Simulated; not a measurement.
**RuH (sextet): PBE, BLYP, r2SCAN, B97M-V, PBE0, B3LYP over vertical spin and charge gaps, def2-QZVPP**

How well do these functionals follow the top wave-function level for RuH (sextet) over vertical spin and charge gaps?

The runs use an electronic-structure code, Gaussian basis; def2-QZVPP, all electrons in the functionals.

To be run: PBE, BLYP, r2SCAN, B97M-V, PBE0, B3LYP, at charge 0, sextet; charge 0, quartet; charge 0, octet; charge 1, quintet; charge 1, septet.

### Step 1. The geometry

The geometry is a PBE0/def2-TZVP stationary point (not a proven minimum). No spin-orbit coupling is included. Elements past krypton take def2 core potentials.

2 atoms, charge 0, spin multiplicity 6.

Atoms are counted from 1 here; the program's logs count them from 0.

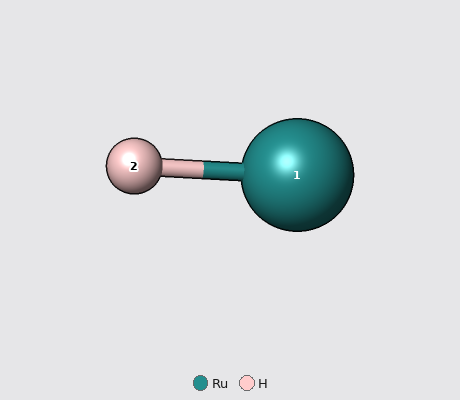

The structure; ruthenium teal, hydrogen pink; atoms are numbered from 1 in the order of the file.

No dispersion term is added; B97M-V holds VV10 nonlocal correlation. B3LYP takes the VWN-RPA correlation.

The geometry shown and the zero of energy belong to the point charge 0, sextet. The yardstick, UCCSD(T), and other wave-function levels (R restricted, U unrestricted, valence and pair active spaces) come from earlier runs.

### Step 2. PBE, charge 0, sextet

in.yaml reads:

```yaml
crystal:
  periodic: [false, false, false]
  atoms:
    - {symbol: Ru, position_ang: [0.000000, 0.000000, 0.000000]}
    - {symbol: H, position_ang: [0.000000, 0.000000, 1.753200]}
basis:
  gaussian: {orbitals: "def2-QZVPP.json"}
magnetization: {spin_polarized: true, initial_magnetization: 5}
hamiltonian: {xc: {name: PBE}}
output: {orbitals: {seedname: orbitals}}
```

Launch:

```sh
$ dft run in.yaml --threads 2 --pin off --events-out ev --progress --plain --max-ram 15360MiB --backend cuda --devices 0, --max-vram 18GiB
```

Output, cut to the lines that bear on the results:

```text
Functional definition: PBE
  name "PBE"
  cite "Perdew, Burke & Ernzerhof, Phys. Rev. Lett. 77, 3865 (1996) doi:10.1103/PhysRevLett.77.3865"
  parent pbe
[...]
457 factors; their error is unknown
[...]
mean field -2595.03660222 eV, -95.3658361528 hartree, gradient 3.2e-6 eV, S^2 8.751421; 9 other end points of the search recorded, 0 dependent functions left out
reference -2595.03665689 eV, -95.3658381616 hartree; 11, 6 occupied and 107, 112 virtual orbitals, 457 factors
Total energy: -2595.03665689 eV, -95.3658381616 hartree
```

It took 3.8 s on 1 × H100 (card shared with other runs) with 2 threads of AMD EPYC 7R13, shared host; peak host memory 0.78 GiB.

From the report: ⟨S²⟩ of the determinant 8.751 (pure sextet: 8.75).

### Step 3. PBE, charge 0, quartet

in.yaml, as its differences from that of step 2:

```diff
@@ -7,3 +7,3 @@
   gaussian: {orbitals: "def2-QZVPP.json"}
-magnetization: {spin_polarized: true, initial_magnetization: 5}
+magnetization: {spin_polarized: true, initial_magnetization: 3}
 hamiltonian: {xc: {name: PBE}}
```

Launched as before.

Output, cut to the lines that bear on the results:

```text
Functional definition: PBE
  name "PBE"
  cite "Perdew, Burke & Ernzerhof, Phys. Rev. Lett. 77, 3865 (1996) doi:10.1103/PhysRevLett.77.3865"
  parent pbe
[...]
457 factors; their error is unknown
[...]
mean field -2596.61817414 eV, -95.4239578487 hartree, gradient 1.0e-5 eV, S^2 3.763804; 22 other end points of the search recorded, 0 dependent functions left out
reference -2596.61821966 eV, -95.4239595214 hartree; 10, 7 occupied and 108, 111 virtual orbitals, 457 factors
Total energy: -2596.61821966 eV, -95.4239595214 hartree
```

It took 10 s on 1 × H100 (card shared with other runs) with 2 threads of AMD EPYC 7R13, shared host; peak host memory 0.79 GiB.

From the report: ⟨S²⟩ of the determinant 3.764 (pure quartet: 3.75).

From charge 0, sextet: -152.6 kJ/mol.

### Step 4. PBE, charge 0, octet

in.yaml, as its differences from that of step 3:

```diff
@@ -7,3 +7,3 @@
   gaussian: {orbitals: "def2-QZVPP.json"}
-magnetization: {spin_polarized: true, initial_magnetization: 3}
+magnetization: {spin_polarized: true, initial_magnetization: 7}
 hamiltonian: {xc: {name: PBE}}
```

The command is unchanged.

Output, cut to the lines that bear on the results:

```text
Functional definition: PBE
  name "PBE"
  cite "Perdew, Burke & Ernzerhof, Phys. Rev. Lett. 77, 3865 (1996) doi:10.1103/PhysRevLett.77.3865"
  parent pbe
[...]
457 factors; their error is unknown
[...]
mean field -2590.38990784 eV, -95.1950732839 hartree, gradient 3.9e-5 eV, S^2 15.750809; 6 other end points of the search recorded, 0 dependent functions left out
reference -2590.38996149 eV, -95.1950752556 hartree; 12, 5 occupied and 106, 113 virtual orbitals, 457 factors
Total energy: -2590.38996149 eV, -95.1950752556 hartree
```

Run time: 7 s. Hardware: 1 × H100 (card shared with other runs) with 2 threads of AMD EPYC 7R13, shared host; peak host memory 0.78 GiB.

From the report: ⟨S²⟩ of the determinant 15.751 (pure octet: 15.75).

From charge 0, sextet: +448.3 kJ/mol.

### Step 5. PBE, charge 1, quintet

in.yaml, as its differences from that of step 4:

```diff
@@ -7,3 +7,4 @@
   gaussian: {orbitals: "def2-QZVPP.json"}
-magnetization: {spin_polarized: true, initial_magnetization: 7}
+total_charge: 1
+magnetization: {spin_polarized: true, initial_magnetization: 4}
 hamiltonian: {xc: {name: PBE}}
```

The command is unchanged.

Output, cut to the lines that bear on the results:

```text
Functional definition: PBE
  name "PBE"
  cite "Perdew, Burke & Ernzerhof, Phys. Rev. Lett. 77, 3865 (1996) doi:10.1103/PhysRevLett.77.3865"
  parent pbe
[...]
457 factors; their error is unknown
[...]
mean field -2588.19557559 eV, -95.1144330609 hartree, gradient 3.0e-6 eV, S^2 6.004944; 13 other end points of the search recorded, 0 dependent functions left out
reference -2588.19562086 eV, -95.1144347247 hartree; 10, 6 occupied and 108, 112 virtual orbitals, 457 factors
Total energy: -2588.19562086 eV, -95.1144347247 hartree
```

Run time: 9.5 s. Hardware: 1 × H100 (card shared with other runs) with 2 threads of AMD EPYC 7R13, shared host; peak host memory 0.78 GiB.

From the report: ⟨S²⟩ of the determinant 6.005 (pure quintet: 6.00).

From charge 0, sextet: +660.1 kJ/mol.

### Step 6. PBE, charge 1, septet

in.yaml, as its differences from that of step 5:

```diff
@@ -8,3 +8,3 @@
 total_charge: 1
-magnetization: {spin_polarized: true, initial_magnetization: 4}
+magnetization: {spin_polarized: true, initial_magnetization: 6}
 hamiltonian: {xc: {name: PBE}}
```

The command is unchanged.

Output, cut to the lines that bear on the results:

```text
Functional definition: PBE
  name "PBE"
  cite "Perdew, Burke & Ernzerhof, Phys. Rev. Lett. 77, 3865 (1996) doi:10.1103/PhysRevLett.77.3865"
  parent pbe
[...]
457 factors; their error is unknown
[...]
mean field -2584.86208642 eV, -94.9919295937 hartree, gradient 2.1e-5 eV, S^2 12.001013; 12 other end points of the search recorded, 0 dependent functions left out
reference -2584.86212793 eV, -94.9919311188 hartree; 11, 5 occupied and 107, 113 virtual orbitals, 457 factors
Total energy: -2584.86212793 eV, -94.9919311188 hartree
```

Wall time 6 s (1 × H100 (card shared with other runs) with 2 threads of AMD EPYC 7R13, shared host); peak host memory 0.78 GiB.

From the report: ⟨S²⟩ of the determinant 12.001 (pure septet: 12.00).

From charge 0, sextet: +981.7 kJ/mol.

### Step 7. BLYP, charge 0, sextet

in.yaml reads:

```yaml
crystal:
  periodic: [false, false, false]
  atoms:
    - {symbol: Ru, position_ang: [0.000000, 0.000000, 0.000000]}
    - {symbol: H, position_ang: [0.000000, 0.000000, 1.753200]}
basis:
  gaussian: {orbitals: "def2-QZVPP.json"}
magnetization: {spin_polarized: true, initial_magnetization: 5}
hamiltonian: {xc: {name: BLYP}}
```

Launched as before.

Output, cut to the lines that bear on the results:

```text
Functional definition: BLYP
  name "BLYP"
  cite "Becke, Phys. Rev. A 38, 3098 (1988) doi:10.1103/PhysRevA.38.3098"
  cite "Lee, Yang & Parr, Phys. Rev. B 37, 785 (1988) doi:10.1103/PhysRevB.37.785"
[...]
457 factors; their error is unknown
[...]
mean field -2593.78261109 eV, -95.3197528284 hartree, gradient 4.8e-6 eV, S^2 8.751564; 9 other end points of the search recorded, 0 dependent functions left out
reference -2593.78287573 eV, -95.3197625538 hartree; 11, 6 occupied and 107, 112 virtual orbitals, 457 factors
Total energy: -2593.78287573 eV, -95.3197625538 hartree
```

It took 7 s on 1 × H100 (card shared with other runs) with 2 threads of AMD EPYC 7R13, shared host; peak host memory 0.79 GiB.

From the report: ⟨S²⟩ of the determinant 8.752 (pure sextet: 8.75).

### Step 8. BLYP, charge 0, quartet

in.yaml, as its differences from that of step 7:

```diff
@@ -7,3 +7,3 @@
   gaussian: {orbitals: "def2-QZVPP.json"}
-magnetization: {spin_polarized: true, initial_magnetization: 5}
+magnetization: {spin_polarized: true, initial_magnetization: 3}
 hamiltonian: {xc: {name: BLYP}}
```

Same command.

Output, cut to the lines that bear on the results:

```text
Functional definition: BLYP
  name "BLYP"
  cite "Becke, Phys. Rev. A 38, 3098 (1988) doi:10.1103/PhysRevA.38.3098"
  cite "Lee, Yang & Parr, Phys. Rev. B 37, 785 (1988) doi:10.1103/PhysRevB.37.785"
[...]
457 factors; their error is unknown
[...]
mean field -2595.48932178 eV, -95.3824732894 hartree, gradient 1.5e-6 eV, S^2 3.762747; 11 other end points of the search recorded, 0 dependent functions left out
reference -2595.48957445 eV, -95.3824825751 hartree; 10, 7 occupied and 108, 111 virtual orbitals, 457 factors
Total energy: -2595.48957445 eV, -95.3824825751 hartree
```

Wall time 13 s (1 × H100 (card shared with other runs) with 2 threads of AMD EPYC 7R13, shared host); peak host memory 0.79 GiB.

From the report: ⟨S²⟩ of the determinant 3.763 (pure quartet: 3.75).

From charge 0, sextet: -164.7 kJ/mol.

### Step 9. BLYP, charge 0, octet

in.yaml, as its differences from that of step 8:

```diff
@@ -7,3 +7,3 @@
   gaussian: {orbitals: "def2-QZVPP.json"}
-magnetization: {spin_polarized: true, initial_magnetization: 3}
+magnetization: {spin_polarized: true, initial_magnetization: 7}
 hamiltonian: {xc: {name: BLYP}}
```

Launched as before.

Output, cut to the lines that bear on the results:

```text
Functional definition: BLYP
  name "BLYP"
  cite "Becke, Phys. Rev. A 38, 3098 (1988) doi:10.1103/PhysRevA.38.3098"
  cite "Lee, Yang & Parr, Phys. Rev. B 37, 785 (1988) doi:10.1103/PhysRevB.37.785"
[...]
457 factors; their error is unknown
[...]
mean field -2588.81802707 eV, -95.1373077309 hartree, gradient 5.7e-6 eV, S^2 15.750920; 6 other end points of the search recorded, 0 dependent functions left out
reference -2588.81831249 eV, -95.1373182201 hartree; 12, 5 occupied and 106, 113 virtual orbitals, 457 factors
Total energy: -2588.81831249 eV, -95.1373182201 hartree
```

Wall time 6.5 s (1 × H100 (card shared with other runs) with 2 threads of AMD EPYC 7R13, shared host); peak host memory 0.78 GiB.

From the report: ⟨S²⟩ of the determinant 15.751 (pure octet: 15.75).

From charge 0, sextet: +479.0 kJ/mol.

### Step 10. BLYP, charge 1, quintet

in.yaml, as its differences from that of step 9:

```diff
@@ -7,3 +7,4 @@
   gaussian: {orbitals: "def2-QZVPP.json"}
-magnetization: {spin_polarized: true, initial_magnetization: 7}
+total_charge: 1
+magnetization: {spin_polarized: true, initial_magnetization: 4}
 hamiltonian: {xc: {name: BLYP}}
```

Same command.

Output, cut to the lines that bear on the results:

```text
Functional definition: BLYP
  name "BLYP"
  cite "Becke, Phys. Rev. A 38, 3098 (1988) doi:10.1103/PhysRevA.38.3098"
  cite "Lee, Yang & Parr, Phys. Rev. B 37, 785 (1988) doi:10.1103/PhysRevB.37.785"
[...]
457 factors; their error is unknown
[...]
mean field -2587.07496014 eV, -95.0732512027 hartree, gradient 8.0e-6 eV, S^2 6.003609; 11 other end points of the search recorded, 0 dependent functions left out
reference -2587.07521861 eV, -95.0732607013 hartree; 10, 6 occupied and 108, 112 virtual orbitals, 457 factors
Total energy: -2587.07521861 eV, -95.0732607013 hartree
```

Wall time 6.5 s (1 × H100 (card shared with other runs) with 2 threads of AMD EPYC 7R13, shared host); peak host memory 0.78 GiB.

From the report: ⟨S²⟩ of the determinant 6.004 (pure quintet: 6.00).

From charge 0, sextet: +647.2 kJ/mol.

### Step 11. BLYP, charge 1, septet

in.yaml, as its differences from that of step 10:

```diff
@@ -8,3 +8,3 @@
 total_charge: 1
-magnetization: {spin_polarized: true, initial_magnetization: 4}
+magnetization: {spin_polarized: true, initial_magnetization: 6}
 hamiltonian: {xc: {name: BLYP}}
```

Same command.

Output, cut to the lines that bear on the results:

```text
Functional definition: BLYP
  name "BLYP"
  cite "Becke, Phys. Rev. A 38, 3098 (1988) doi:10.1103/PhysRevA.38.3098"
  cite "Lee, Yang & Parr, Phys. Rev. B 37, 785 (1988) doi:10.1103/PhysRevB.37.785"
[...]
457 factors; their error is unknown
[...]
mean field -2583.52294590 eV, -94.9427170870 hartree, gradient 8.1e-6 eV, S^2 12.001126; 10 other end points of the search recorded, 0 dependent functions left out
reference -2583.52319609 eV, -94.9427262816 hartree; 11, 5 occupied and 107, 113 virtual orbitals, 457 factors
Total energy: -2583.52319609 eV, -94.9427262816 hartree
```

Wall time 5.5 s (1 × H100 (card shared with other runs) with 2 threads of AMD EPYC 7R13, shared host); peak host memory 0.78 GiB.

From the report: ⟨S²⟩ of the determinant 12.001 (pure septet: 12.00).

From charge 0, sextet: +989.9 kJ/mol.

### Step 12. r2SCAN, charge 0, sextet

in.yaml reads:

```yaml
crystal:
  periodic: [false, false, false]
  atoms:
    - {symbol: Ru, position_ang: [0.000000, 0.000000, 0.000000]}
    - {symbol: H, position_ang: [0.000000, 0.000000, 1.753200]}
basis:
  gaussian: {orbitals: "def2-QZVPP.json"}
magnetization: {spin_polarized: true, initial_magnetization: 5}
hamiltonian: {xc: {name: r2SCAN}}
```

Same command.

Output, cut to the lines that bear on the results:

```text
Functional definition: r2SCAN
  name "r2SCAN"
  cite "Furness, Kaplan, Ning, Perdew & Sun, J. Phys. Chem. Lett. 11, 8208 (2020) doi:10.1021/acs.jpclett.0c02405"
  cite "Furness, Kaplan, Ning, Perdew & Sun, J. Phys. Chem. Lett. 11, 9248 (2020) doi:10.1021/acs.jpclett.0c03077"
  parent r2scan
[...]
457 factors; their error is unknown
[...]
mean field -2595.86751181 eV, -95.3963715167 hartree, gradient 1.9e-6 eV, S^2 8.752740; 8 other end points of the search recorded, 0 dependent functions left out
reference -2595.86753615 eV, -95.3963724112 hartree; 11, 6 occupied and 107, 112 virtual orbitals, 457 factors
Total energy: -2595.86753615 eV, -95.3963724112 hartree
```

It took 8 s on 1 × H100 (card shared with other runs) with 2 threads of AMD EPYC 7R13, shared host; peak host memory 0.81 GiB.

From the report: ⟨S²⟩ of the determinant 8.753 (pure sextet: 8.75).

### Step 13. r2SCAN, charge 0, quartet

in.yaml, as its differences from that of step 12:

```diff
@@ -7,3 +7,3 @@
   gaussian: {orbitals: "def2-QZVPP.json"}
-magnetization: {spin_polarized: true, initial_magnetization: 5}
+magnetization: {spin_polarized: true, initial_magnetization: 3}
 hamiltonian: {xc: {name: r2SCAN}}
```

Same command.

Output, cut to the lines that bear on the results:

```text
Functional definition: r2SCAN
  name "r2SCAN"
  cite "Furness, Kaplan, Ning, Perdew & Sun, J. Phys. Chem. Lett. 11, 8208 (2020) doi:10.1021/acs.jpclett.0c02405"
  cite "Furness, Kaplan, Ning, Perdew & Sun, J. Phys. Chem. Lett. 11, 9248 (2020) doi:10.1021/acs.jpclett.0c03077"
  parent r2scan
[...]
457 factors; their error is unknown
[...]
mean field -2597.12044290 eV, -95.4424158850 hartree, gradient 9.5e-6 eV, S^2 3.774640; 20 other end points of the search recorded, 0 dependent functions left out
reference -2597.12046356 eV, -95.4424166443 hartree; 10, 7 occupied and 108, 111 virtual orbitals, 457 factors
Total energy: -2597.12046356 eV, -95.4424166443 hartree
```

Wall time 15 s (1 × H100 (card shared with other runs) with 2 threads of AMD EPYC 7R13, shared host); peak host memory 0.82 GiB.

From the report: ⟨S²⟩ of the determinant 3.775 (pure quartet: 3.75).

From charge 0, sextet: -120.9 kJ/mol.

### Step 14. r2SCAN, charge 0, octet

in.yaml, as its differences from that of step 13:

```diff
@@ -7,3 +7,3 @@
   gaussian: {orbitals: "def2-QZVPP.json"}
-magnetization: {spin_polarized: true, initial_magnetization: 3}
+magnetization: {spin_polarized: true, initial_magnetization: 7}
 hamiltonian: {xc: {name: r2SCAN}}
```

The command is unchanged.

Output, cut to the lines that bear on the results:

```text
Functional definition: r2SCAN
  name "r2SCAN"
  cite "Furness, Kaplan, Ning, Perdew & Sun, J. Phys. Chem. Lett. 11, 8208 (2020) doi:10.1021/acs.jpclett.0c02405"
  cite "Furness, Kaplan, Ning, Perdew & Sun, J. Phys. Chem. Lett. 11, 9248 (2020) doi:10.1021/acs.jpclett.0c03077"
  parent r2scan
[...]
457 factors; their error is unknown
[...]
mean field -2591.68958547 eV, -95.2428355556 hartree, gradient 1.7e-5 eV, S^2 15.752102; 1 other end points of the search recorded, 0 dependent functions left out
reference -2591.68961538 eV, -95.2428366551 hartree; 12, 5 occupied and 106, 113 virtual orbitals, 457 factors
Total energy: -2591.68961538 eV, -95.2428366551 hartree
```

It took 2.3 s on 1 × H100 (card shared with other runs) with 2 threads of AMD EPYC 7R13, shared host; peak host memory 0.8 GiB.

From the report: ⟨S²⟩ of the determinant 15.752 (pure octet: 15.75).

From charge 0, sextet: +403.1 kJ/mol.

### Step 15. r2SCAN, charge 1, quintet

in.yaml, as its differences from that of step 14:

```diff
@@ -7,3 +7,4 @@
   gaussian: {orbitals: "def2-QZVPP.json"}
-magnetization: {spin_polarized: true, initial_magnetization: 7}
+total_charge: 1
+magnetization: {spin_polarized: true, initial_magnetization: 4}
 hamiltonian: {xc: {name: r2SCAN}}
```

Same command.

Output, cut to the lines that bear on the results:

```text
Functional definition: r2SCAN
  name "r2SCAN"
  cite "Furness, Kaplan, Ning, Perdew & Sun, J. Phys. Chem. Lett. 11, 8208 (2020) doi:10.1021/acs.jpclett.0c02405"
  cite "Furness, Kaplan, Ning, Perdew & Sun, J. Phys. Chem. Lett. 11, 9248 (2020) doi:10.1021/acs.jpclett.0c03077"
  parent r2scan
[...]
457 factors; their error is unknown
[...]
mean field -2588.92623982 eV, -95.1412844763 hartree, gradient 9.7e-6 eV, S^2 6.007876; 15 other end points of the search recorded, 0 dependent functions left out
reference -2588.92625694 eV, -95.1412851054 hartree; 10, 6 occupied and 108, 112 virtual orbitals, 457 factors
Total energy: -2588.92625694 eV, -95.1412851054 hartree
```

Run time: 12 s. Hardware: 1 × H100 (card shared with other runs) with 2 threads of AMD EPYC 7R13, shared host; peak host memory 0.81 GiB.

From the report: ⟨S²⟩ of the determinant 6.008 (pure quintet: 6.00).

From charge 0, sextet: +669.7 kJ/mol.

### Step 16. r2SCAN, charge 1, septet

in.yaml, as its differences from that of step 15:

```diff
@@ -8,3 +8,3 @@
 total_charge: 1
-magnetization: {spin_polarized: true, initial_magnetization: 4}
+magnetization: {spin_polarized: true, initial_magnetization: 6}
 hamiltonian: {xc: {name: r2SCAN}}
```

The command is unchanged.

Output, cut to the lines that bear on the results:

```text
Functional definition: r2SCAN
  name "r2SCAN"
  cite "Furness, Kaplan, Ning, Perdew & Sun, J. Phys. Chem. Lett. 11, 8208 (2020) doi:10.1021/acs.jpclett.0c02405"
  cite "Furness, Kaplan, Ning, Perdew & Sun, J. Phys. Chem. Lett. 11, 9248 (2020) doi:10.1021/acs.jpclett.0c03077"
  parent r2scan
[...]
457 factors; their error is unknown
[...]
mean field -2586.06045032 eV, -95.0359686545 hartree, gradient 3.7e-5 eV, S^2 12.002753; 1 other end points of the search recorded, 0 dependent functions left out
reference -2586.06046505 eV, -95.0359691957 hartree; 11, 5 occupied and 107, 113 virtual orbitals, 457 factors
Total energy: -2586.06046505 eV, -95.0359691957 hartree
```

Wall time 2.2 s (1 × H100 (card shared with other runs) with 2 threads of AMD EPYC 7R13, shared host); peak host memory 0.8 GiB.

From the report: ⟨S²⟩ of the determinant 12.003 (pure septet: 12.00).

From charge 0, sextet: +946.2 kJ/mol.

### Step 17. B97M-V, charge 0, sextet

in.yaml reads:

```yaml
crystal:
  periodic: [false, false, false]
  atoms:
    - {symbol: Ru, position_ang: [0.000000, 0.000000, 0.000000]}
    - {symbol: H, position_ang: [0.000000, 0.000000, 1.753200]}
basis:
  gaussian: {orbitals: "def2-QZVPP.json"}
magnetization: {spin_polarized: true, initial_magnetization: 5}
hamiltonian: {xc: {name: B97M-V}}
```

Launched as before.

Output, cut to the lines that bear on the results:

```text
Functional definition: B97M-V
  name "B97M-V"
  cite "Mardirossian & Head-Gordon, J. Chem. Phys. 142, 074111 (2015) doi:10.1063/1.4907719"
  cite "Becke, J. Chem. Phys. 107, 8554 (1997) doi:10.1063/1.475007"
  cite "Vydrov & Van Voorhis, J. Chem. Phys. 133, 244103 (2010) doi:10.1063/1.3521275"
  # Of w^i u^j: cxij and so on, Table III.
[...]
  gx(w, u) = cx00 + cx01*u + cx02*u^2 + (cx10 + cx11*u)*w
[...]
  gos(w, u) = cos00 + cos01*u + cos03*u^3 + cos10*w + cos32*w^3*u^2
[...]
      + integral(e_c_pw_mod_opposite_spin*gos(b97_w_opposite, b97_u_opposite)) + vv10(b, c)
457 factors; their error is unknown
[...]
mean field -2594.83021209 eV, -95.3582514551 hartree, gradient 5.5e-6 eV, S^2 8.753131; 9 other end points of the search recorded, 0 dependent functions left out
reference -2594.83029458 eV, -95.3582544866 hartree; 11, 6 occupied and 107, 112 virtual orbitals, 457 factors
Total energy: -2594.83029458 eV, -95.3582544866 hartree
```

Run time: 13 s. Hardware: 1 × H100 (card shared with other runs) with 2 threads of AMD EPYC 7R13, shared host; peak host memory 0.86 GiB.

From the report: ⟨S²⟩ of the determinant 8.753 (pure sextet: 8.75).

### Step 18. B97M-V, charge 0, quartet

in.yaml, as its differences from that of step 17:

```diff
@@ -7,3 +7,3 @@
   gaussian: {orbitals: "def2-QZVPP.json"}
-magnetization: {spin_polarized: true, initial_magnetization: 5}
+magnetization: {spin_polarized: true, initial_magnetization: 3}
 hamiltonian: {xc: {name: B97M-V}}
```

The command is unchanged.

Output, cut to the lines that bear on the results:

```text
Functional definition: B97M-V
  name "B97M-V"
  cite "Mardirossian & Head-Gordon, J. Chem. Phys. 142, 074111 (2015) doi:10.1063/1.4907719"
  cite "Becke, J. Chem. Phys. 107, 8554 (1997) doi:10.1063/1.475007"
  cite "Vydrov & Van Voorhis, J. Chem. Phys. 133, 244103 (2010) doi:10.1063/1.3521275"
  # Of w^i u^j: cxij and so on, Table III.
[...]
  gx(w, u) = cx00 + cx01*u + cx02*u^2 + (cx10 + cx11*u)*w
[...]
  gos(w, u) = cos00 + cos01*u + cos03*u^3 + cos10*w + cos32*w^3*u^2
[...]
      + integral(e_c_pw_mod_opposite_spin*gos(b97_w_opposite, b97_u_opposite)) + vv10(b, c)
457 factors; their error is unknown
[...]
mean field -2596.16425151 eV, -95.4072764995 hartree, gradient 2.0e-6 eV, S^2 3.775748; 14 other end points of the search recorded, 0 dependent functions left out
reference -2596.16431647 eV, -95.4072788867 hartree; 10, 7 occupied and 108, 111 virtual orbitals, 457 factors
Total energy: -2596.16431647 eV, -95.4072788867 hartree
```

Run time: 27 s. Hardware: 1 × H100 (card shared with other runs) with 2 threads of AMD EPYC 7R13, shared host; peak host memory 0.86 GiB.

From the report: ⟨S²⟩ of the determinant 3.776 (pure quartet: 3.75).

From charge 0, sextet: -128.7 kJ/mol.

(Continued in part 2 of 2.)
